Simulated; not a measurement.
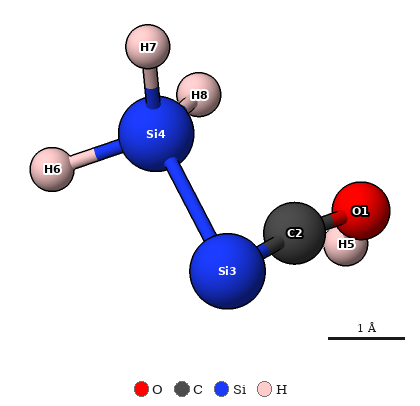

**Figure 1.** The structure as given in the input (ball-and-stick view, seen at a tilt; atoms are numbered from 1 in the order of the input). Bond lengths as drawn: C–O 1.30 Å, C–Si 1.67 Å, H–O 0.97 Å, H–Si 1.49 Å and Si–Si 2.42 Å.

Run report: CH₄OSi₂, single-point calculation

- system: CH₄OSi₂, SMILES OC#[Si][SiH3]
- method: RHF-CCSD(T), frozen core/def2-TZVPP

The geometry is a minimum found at another level. The geometry comes from this level: PBE0-D4/def2-TZVP.

## The input
```yaml
crystal:
  periodic: [false, false, false]
  atoms:
    - {symbol: O, position_ang: [1.901379, -0.302383, 0.573867]}
    - {symbol: C, position_ang: [1.164239, 0.220720, -0.367085]}
    - {symbol: Si, position_ang: [0.475862, 0.870790, -1.746004]}
    - {symbol: Si, position_ang: [-1.056933, -0.132448, -0.162075]}
    - {symbol: H, position_ang: [1.983370, 0.295704, 1.329621]}
    - {symbol: H, position_ang: [-2.058015, 0.944128, 0.086198]}
    - {symbol: H, position_ang: [-1.741283, -1.237644, -0.889101]}
    - {symbol: H, position_ang: [-0.668619, -0.658868, 1.174580]}
basis:
  gaussian: {orbitals: def2-TZVPP}
correlation: {method: ccsd_t}
```

Machine: 2 threads of Arm Neoverse V1, 23 GiB of memory available, shared host.

Run as:
```bash
dft run in.yaml --threads 2 --pin off --events-out ev --progress --plain --max-ram 4352MiB
```

## Log
```
Functional definition: HF
  name "HF"
  cite "Fock, Z. Phys. 61, 126 (1930) doi:10.1007/BF01340294"
  parent pbe
  exchange = exact_x
  correlation = 0
1200 factors; integrals over basis functions are off by at most 9.3e-4 eV
mean field evaluation 1: about -18850.9352 eV, gradient 3.0e1 eV
mean field evaluation 2: about -18851.2758 eV, gradient 3.0e1 eV
mean field evaluation 4: about -18853.7766 eV, gradient 4.9e0 eV
mean field evaluation 8: about -18853.8796 eV, gradient 6.6e-1 eV
mean field evaluation 16: about -18853.8838 eV, gradient 2.6e-6 eV
mean field -18853.88383081 eV, -692.8674511609 hartree, gradient 2.6e-6 eV, S^2 0.000000; 0 other end points of the search recorded, 0 dependent functions left out
12 core orbitals not correlated: weight in the atoms' cores, before any rotation towards them, 1.000 or more for the frozen orbitals, at most 0.000 for the correlated occupied ones
reference -18853.88383081 eV, -692.8674511609 hartree; 11, 11 occupied and 179, 179 virtual orbitals, 1200 factors
second order -17.43881645 eV of doubles, -0.00000000 eV of singles
cycle   1  -17.54051122 eV  change   -1.0e-1 eV  update   1.2e-1
cycle   2  -18.10339408 eV  change   -5.6e-1 eV  update   4.1e-2
cycle   3  -18.25050278 eV  change   -1.5e-1 eV  update   2.2e-2
cycle   4  -18.24007941 eV  change    1.0e-2 eV  update   7.2e-3
cycle   5  -18.23565154 eV  change    4.4e-3 eV  update   4.0e-3
cycle   6  -18.23679389 eV  change   -1.1e-3 eV  update   1.6e-3
cycle   7  -18.23615845 eV  change    6.4e-4 eV  update   6.3e-4
cycle   8  -18.23598432 eV  change    1.7e-4 eV  update   2.3e-4
cycle   9  -18.23615565 eV  change   -1.7e-4 eV  update   9.1e-5
cycle  10  -18.23610575 eV  change    5.0e-5 eV  update   3.6e-5
cycle  11  -18.23610929 eV  change   -3.5e-6 eV  update   1.7e-5
```

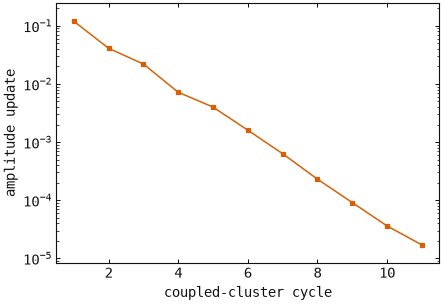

**Figure 2.** Convergence of the coupled-cluster equations: amplitude update against the coupled-cluster cycle. The residual falls at every step.

```
perturbative correction -0.93971002 eV, -0.0345337063 hartree
Total energy: -18873.05965012 eV, -693.5721495226 hartree
```

## Key numbers

- outcome: converged
- total energy: −18873.0597 eV
- mean-field energy: −18853.8838 eV
- CCSD correlation: −18.2361 eV
- (T) correction: −0.9397 eV
- T1 diagnostic: 0.018
- SCF solution under orbital rotations: stable
- wall time: 66 s (CPU time 2.2 min)
- peak memory: 2.4 GiB
